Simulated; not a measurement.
Single-point calculation, with input and output: YbCuSb

YbCuSb (P6₃mc, 6 atoms in the cell), computed with DFT PBE, scalar-relativistic, plane waves, PAW, no spin polarisation.

The structure derives from a Materials Project entry. Figures and captions count atoms from 1; the log counts them from 0 in places.

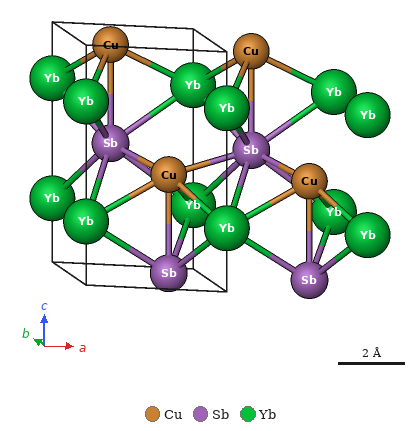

*The structure as given in the input (ball-and-stick view of the cell of the calculation, repeated 2 × 1 × 1, seen slightly off an axis). An atom can appear more than once, as a periodic image.*

### The input
```yaml
crystal:
  lattice:
    - [4.52162221, 0.0, 0.0]
    - [-2.2608111, 3.9158397, 0.0]
    - [0.0, 0.0, 7.47975487]
  atoms:
    - { symbol: Cu, position: [0.6666666667, 0.3333333333, 0.447669] }
    - { symbol: Cu, position: [0.3333333333, 0.6666666667, 0.947669] }
    - { symbol: Sb, position: [0.3333333333, 0.6666666667, 0.536139] }
    - { symbol: Sb, position: [0.6666666667, 0.3333333333, 0.036139] }
    - { symbol: Yb, position: [0.0, 0.0, 0.265192] }
    - { symbol: Yb, position: [0.0, 0.0, 0.765192] }
basis:
  ecutwfc: 420
kpoints:
  mp_grid: { grid: [6, 6, 4] }
hamiltonian:
  xc: pbe
scf:
  occupations: { method: gaussian, width: 0.1 }
output:
  forces: true
  stress: true
  eigenvalues: true
```

Command:
```bash
dft run input.yaml --threads 8 --pin off --max-ram 14336MiB --backend cpu --events-out ev --progress --plain --runs-dir out
```

### Output
```
Engine: dft, aarch64-unknown-linux-gnu
Pseudopotentials: kind: paw
Pseudopotential: Cu, paw, valence charge 19, recommended cutoff 420 eV (normal), Cu.paw
Pseudopotential: Sb, paw, valence charge 15, recommended cutoff 420 eV (normal), Sb.paw
Pseudopotential: Yb, paw, valence charge 24, recommended cutoff 420 eV (normal), Yb.paw
Functional definition: PBE
  parameter kappa = 0.804
  parameter beta = 0.06672455060314922
  exchange = pbe_x(kappa = kappa, mu = beta*pi^2/3)
  correlation = pbe_c(beta = beta)
Crystal: 6 atoms, lattice volume = 132.436 Å³
Basis set: ecut = 420 eV, 2575 PW (Γ), exchange–correlation on 64×64×100 points (8 copies of the dense FFT grid, shifted against one another)
Bands: 70, of which v1, the nominal top of the filled ones, is band 58 counted from 1 (57 counted from 0)
Symmetry: 12 space group operations
Space group: P63mc (ITA 186), of the structure as read, at distance tolerance 5.1e-5 Å
k-points: 21 of 144 (time reversal used)
Non-local potential: Cu, projectors of the file, l = 0: 3, l = 1: 2, l = 2: 3, l = 3: 1
Non-local potential: Sb, projectors of the file, l = 0: 2, l = 1: 2, l = 2: 2, l = 3: 2
Non-local potential: Yb, projectors of the file, l = 0: 3, l = 1: 2, l = 2: 2, l = 3: 3
PAW form: soft (Blöchl's): semilocal exchange-correlation on the pseudo side does not see the compensation charge
PAW one-centre angular grid: Cu, 590 points (default); XC on 64 Gauss nodes
PAW one-centre angular grid: Sb, 590 points (default); XC on 64 Gauss nodes
PAW one-centre angular grid: Yb, 590 points (default); XC on 64 Gauss nodes
Initial density: superposition of atomic densities (neutral atoms: chi_scale 0, normalization atom), corrected by the library's trained network
Initial wavefunctions: pseudopotential atomic-orbital guess
Functional: x = pbe(κ = 0.804, μ = 0.2195149727645171), c = pbe(β = 0.06672455060314922)
SCF iter   1: F=—  HF=-53813.242039 eV  |F-HF|=—  |Δ(HF+E_count)|=         —  Δρ=1.57e-2  dr2=3.20e-1  ethr=1.77e-3  ⟨swp⟩=6.1  Hψ=6328  notcnv=0  defer=3
preconditioner: auto → Resta (q_TF=auto, 2.669 Å⁻¹)  ε∞=6.1  [insulator: Δε(μ)=0.207 eV  Ē_g=13.957 eV  σ=0.100 eV  W_gap=0.67  n_scr=36 (ndim 8)  ℏωp=31.6 eV  f_vac=0.003  D(μ)=1.05/eV (n_scr^D=2)  ε∞_Penn≈6.1]
SCF iter   2: F=—  HF=-53813.204417 eV  |F-HF|=—  |Δ(HF+E_count)|=   3.76e-2  Δρ=3.85e-3  dr2=2.64e-2  ethr=2.76e-4  ⟨swp⟩=2.0  Hψ=2327  notcnv=0  defer=35
preconditioner: auto → Kerker (q_TF=auto, 2.669 Å⁻¹)  [metal: Δε(μ)=0.097 eV  Ē_g=13.905 eV  σ=0.100 eV  W_gap=0.45  n_scr=36 (ndim 8)  ℏωp=31.6 eV  f_vac=0.003  D(μ)=1.57/eV (n_scr^D=2)]
SCF iter   3: F=—  HF=-53813.198350 eV  |F-HF|=—  |Δ(HF+E_count)|=   6.07e-3  Δρ=1.55e-3  dr2=6.51e-3  ethr=2.28e-5  ⟨swp⟩=2.0  Hψ=2237  notcnv=0  defer=35
SCF iter   4: F=—  HF=-53813.196537 eV  |F-HF|=—  |Δ(HF+E_count)|=   1.81e-3  Δρ=4.37e-4  dr2=4.83e-4  ethr=5.61e-6  ⟨swp⟩=2.0  Hψ=2056  notcnv=0  defer=35
SCF iter   5: F=—  HF=-53813.196799 eV  |F-HF|=—  |Δ(HF+E_count)|=   2.62e-4  Δρ=4.97e-4  dr2=2.55e-4  ethr=4.16e-7  ⟨swp⟩=2.1  Hψ=2517  notcnv=0  defer=35
SCF iter   6: F=—  HF=-53813.196756 eV  |F-HF|=—  |Δ(HF+E_count)|=   4.32e-5  Δρ=2.25e-4  dr2=4.86e-5  ethr=2.20e-7  ⟨swp⟩=2.0  Hψ=2378  notcnv=0  defer=35
SCF iter   7: F=—  HF=-53813.196759 eV  |F-HF|=—  |Δ(HF+E_count)|=   2.82e-6  Δρ=1.43e-4  dr2=2.52e-5  ethr=4.19e-8  ⟨swp⟩=2.2  Hψ=2485  notcnv=0  defer=35
SCF iter   8: F=—  HF=-53813.196757 eV  |F-HF|=—  |Δ(HF+E_count)|=   1.48e-6  Δρ=5.22e-5  dr2=3.53e-6  ethr=2.17e-8  ⟨swp⟩=2.4  Hψ=2366  notcnv=0  defer=35
SCF iter   9: F=—  HF=-53813.196757 eV  |F-HF|=—  |Δ(HF+E_count)|=   3.31e-7  Δρ=1.78e-5  dr2=4.68e-7  ethr=3.04e-9  ⟨swp⟩=1.8  Hψ=1791  notcnv=0  defer=35
SCF iter  10: F=-53813.196757 eV  HF=-53813.196757 eV  |F-HF|=1.69e-8  |Δ(HF+E_count)|=   4.85e-8  Δρ=3.40e-6  dr2=1.67e-8  ethr=8.62e-11  ⟨swp⟩=11.7  Hψ=8511  notcnv=0
SCF 1 converged in 10 iterations: F = -53813.196757 eV  dr2 = 1.67e-8
  greatest PAW one-centre occupation: 1.000 electrons in one spin orbital (limit 2), on the Cu atom at site 1 (counted from 0), in its partial waves of l = 0
```

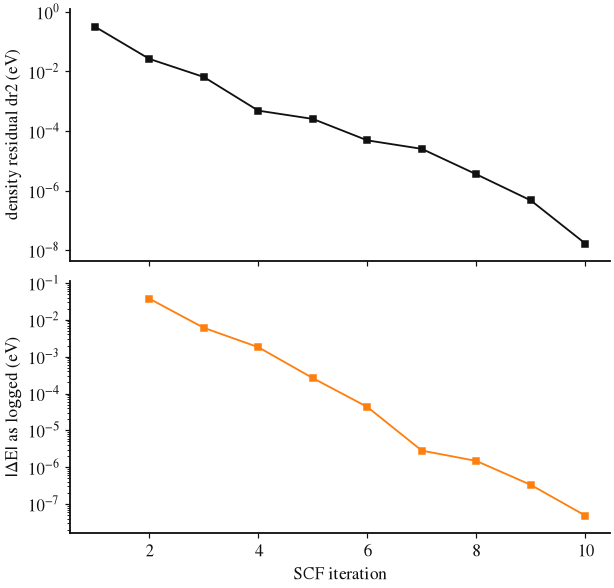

*Convergence of the self-consistent field: density residual dr2 and size of the energy change against the SCF iteration.*

The residual falls at every step.

```
SCF converged after 10 iterations
Free energy (F): -53813.196757 eV
Harris-Foulkes:  -53813.196757 eV  (|F-HF|=1.69e-8)
Internal energy: -53813.187054 eV  (E = F + TS)
E sigma→0 (E₀):  -53813.191905 eV
Entropy (-TS):   -0.009703 eV (-1.617 meV/atom)
Fermi energy:    13.846502 eV
--- Per-component energies (eV) ---
  E_band       = -917.078709
  E_kinetic    = 1732.330866
  E_local      = -24119.377988  (includes V_loc(G=0)·N_el)
  E_nonlocal   = 2610.199738
  E_hartree    = 10685.603660
  E_xc         = -785.721496
  E_vxc        = -834.791239  (∫ρ·V_xc dr)
  E_paw        = -27193.696364  (= ΣΔE_a)
  E_vpaw       = -1676.650861  (= ΣTr[D̂ρ^β])
  E_aug_tail   = 0.000614  (compensation charges beyond the density's cutoff)
  E_ewald      = -16742.526083
  E_smearing   = -0.009703  (= −TS)
  E_closure    = -0.000000  (closes the sum)
  Σ components = -53813.196757   (vs F -53813.196757, Δ=0.00e0)
--- Forces (eV/Å), atoms counted from 1 ---
  atom   1  Cu    -0.00000000    -0.00000000     0.14890627
  atom   2  Cu     0.00000000     0.00000000     0.14890627
  atom   3  Sb     0.00000000     0.00000000    -0.15034343
  atom   4  Sb    -0.00000000    -0.00000000    -0.15034343
  atom   5  Yb    -0.00000000    -0.00000000     0.00143728
  atom   6  Yb     0.00000000     0.00000000     0.00143728
  max |Σ_I F_I| component: 2.36e-7 eV/Å
--- Stress (GPa, compression-positive) ---
        0.297188       0.000000      -0.000000
        0.000000       0.297188      -0.000000
       -0.000000      -0.000000      -0.731824
  P = ⅓ Tr σ = -0.0458 GPa (-0.458 kbar)
--- Band table (eV; the first three rows and the last of 21) ---
  k-point 0: bands = ["-99.1977", "-99.1977", "-56.6112", "-56.6112", "-56.6111", "-56.6111", "-56.5115", "-56.5115", "-37.6158", "-37.6106", "-15.1511", "-15.1511", "-15.1503", "-15.1503", "-15.1352", "-15.1352", "-15.1341", "-15.1341", "-15.1328", "-15.1325", "-10.1637", "-10.0143", "-10.0143", "-9.9930", "-9.9930", "-9.9704", "2.7332", "4.0030", "8.2734", "9.6883", "9.6883", "9.9423", "9.9423", "10.2088", "10.4778", "10.4778", "10.6382", "10.6382", "10.8193", "12.2821", "12.2821", "13.1326", "13.1326", "13.1833", "13.3817", "13.5032", "13.5032", "13.5076", "13.5088", "13.5526", "13.5526", "13.5806", "13.5806", "13.5991", "13.6014", "14.1252", "14.3592", "14.3592", "14.3925", "14.7184", "14.7421", "14.8772", "14.8772", "15.7338", "15.7338", "17.7000", "17.7000", "18.3899", "18.3899", "18.4547"]
  k-point 1: bands = ["-99.1977", "-99.1977", "-56.6112", "-56.6112", "-56.6111", "-56.6111", "-56.5115", "-56.5115", "-37.6150", "-37.6114", "-15.1511", "-15.1511", "-15.1505", "-15.1505", "-15.1350", "-15.1350", "-15.1342", "-15.1342", "-15.1328", "-15.1326", "-10.1360", "-10.0112", "-10.0112", "-9.9993", "-9.9962", "-9.9962", "2.8778", "3.7545", "8.6832", "9.7270", "9.7270", "9.9068", "9.9068", "10.0580", "10.4959", "10.4959", "10.6076", "10.6076", "10.9463", "12.4126", "12.4126", "12.4329", "13.0408", "13.0408", "13.4065", "13.5058", "13.5105", "13.5105", "13.5139", "13.5590", "13.5590", "13.5790", "13.5790", "13.5994", "13.6010", "13.6435", "13.9987", "13.9987", "14.5647", "14.7790", "15.0586", "15.0586", "15.9924", "15.9924", "16.0453", "17.3676", "17.3676", "17.8718", "18.5024", "19.3637"]
  k-point 2: bands = ["-99.1977", "-99.1977", "-56.6112", "-56.6112", "-56.6112", "-56.6112", "-56.5115", "-56.5115", "-37.6132", "-37.6132", "-15.1508", "-15.1508", "-15.1508", "-15.1508", "-15.1346", "-15.1346", "-15.1346", "-15.1346", "-15.1326", "-15.1326", "-10.0683", "-10.0683", "-10.0037", "-10.0037", "-10.0037", "-10.0037", "3.2693", "3.2693", "9.5060", "9.5060", "9.8184", "9.8184", "9.8184", "9.8184", "10.5458", "10.5458", "10.5458", "10.5458", "11.4220", "11.4220", "12.7388", "12.7388", "12.7388", "12.7388", "13.4640", "13.4640", "13.5318", "13.5318", "13.5318", "13.5318", "13.5406", "13.5406", "13.6002", "13.6002", "13.6766", "13.6766", "13.6766", "13.6766", "14.7925", "14.7925", "15.5485", "15.5485", "15.5485", "15.5485", "17.1943", "17.1943", "18.3239", "18.3239", "18.3239", "18.3239"]
  k-point 20: bands = ["-99.1977", "-99.1977", "-56.6112", "-56.6112", "-56.6112", "-56.6112", "-56.5115", "-56.5115", "-37.6125", "-37.6125", "-15.1510", "-15.1510", "-15.1498", "-15.1498", "-15.1340", "-15.1340", "-15.1340", "-15.1340", "-15.1303", "-15.1303", "-10.0527", "-10.0527", "-10.0419", "-10.0419", "-10.0340", "-10.0340", "4.2208", "4.2208", "8.6566", "8.6566", "9.4968", "9.4968", "10.0793", "10.0793", "10.4191", "10.4191", "10.6576", "10.6576", "10.7379", "10.7379", "10.8455", "10.8455", "12.0887", "12.0887", "13.4947", "13.4947", "13.5255", "13.5255", "13.5259", "13.5259", "13.5592", "13.5592", "13.5754", "13.5754", "13.5969", "13.5969", "13.6002", "13.6002", "14.7481", "14.7481", "16.5784", "16.5784", "17.0853", "17.0853", "18.2455", "18.2455", "18.4561", "18.4561", "18.5501", "18.5501"]
```

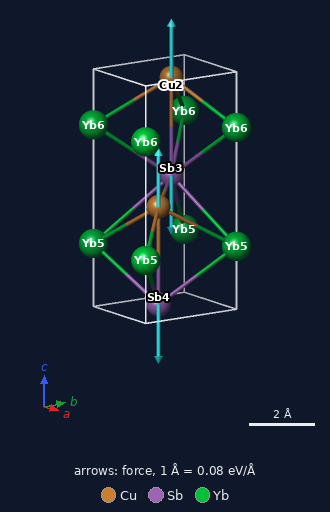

*Forces on the atoms as teal arrows (ball-and-stick view of the cell of the calculation, seen slightly off an axis; atoms are numbered from 1 in the order of the input); the smallest are left out.*

The largest act on Sb3, Sb4 (0.15 eV/Å); Cu1, Cu2 (0.15 eV/Å). The geometry is not a stationary point of this energy.

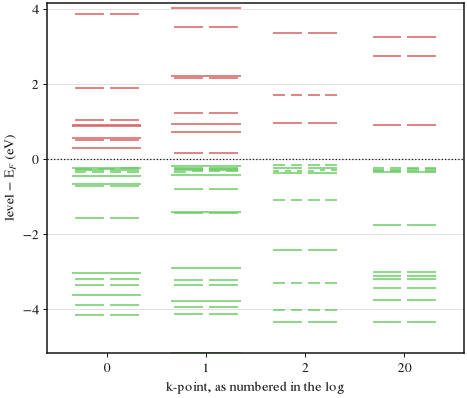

*Kohn–Sham levels near the Fermi level (dotted) at the few k-points that the log prints; levels within 0.02 eV of each other stand side by side.*

The system is metallic on the full mesh.

### Results in brief

```tsv
quantity	value
outcome	converged
space group (tolerance 0.01 Å)	P6₃mc (186)
electrons treated	116
free energy	−53813.1968 eV
Fermi energy	13.847 eV
gap on the k-point mesh	none (metallic)
pressure	−0.05 GPa
largest force (length of the vector)	0.150 eV/Å
hardware	8 threads of Arm Neoverse V1, 24 GiB of memory available, shared host
wall time	3.6 s (CPU time 27 s)
peak memory	0.76 GiB
```
